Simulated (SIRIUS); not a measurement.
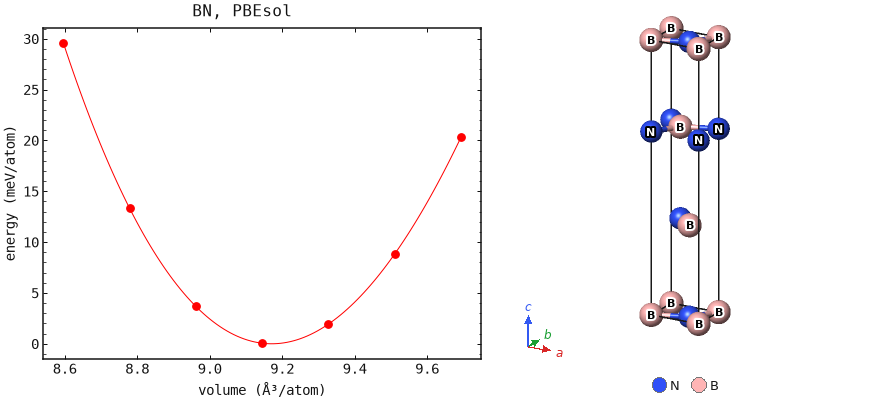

Method: all-electron LAPW DFT, no spin polarisation; energies at scaled volumes of the given cell, shape and fractions fixed, counted from the fit's minimum, third-order Birch-Murnaghan fit (SIRIUS 7.12.0). Level: PBEsol.

```
         setting                                                             value
          k mesh                                                          12×12×12
     occupations                                                       Fermi–Dirac
  smearing width                                                           0.05 eV
      potentials                                              all electron FP LAPW
program settings  basis apw+lo standard, gk cutoff 5.6 1/bohr, pw cutoff 29 1/bohr
```

Cell as given: a = 3.669 Å, b = 3.669 Å, c = 3.669 Å, α = 39.87°, β = 39.87°, γ = 39.87°; 2 atoms.

Figure. Energy against volume for BN, space group R3m (No. 160). The conventional cell is drawn beside the plot.

A third-order Birch–Murnaghan fit gives V0 = 9.17 Å³/atom, B0 = 238 GPa and B′ = 3.6. The energy is 29.61 meV/atom at volume 8.5960 Å³/atom and 20.31 meV/atom at 9.6933 Å³/atom; the lowest computed point is at volume 9.1447 Å³/atom (0.05 meV/atom).

Caveats: shape and atomic fractions are frozen while scaling, which makes layered, chain and framework solids too stiff.

A run of the PBEsol equation of state behind this (2 atoms in its input) took 25 min (wall time) on one thread of Arm Neoverse V1. The host was shared with other jobs, which can slow a run.
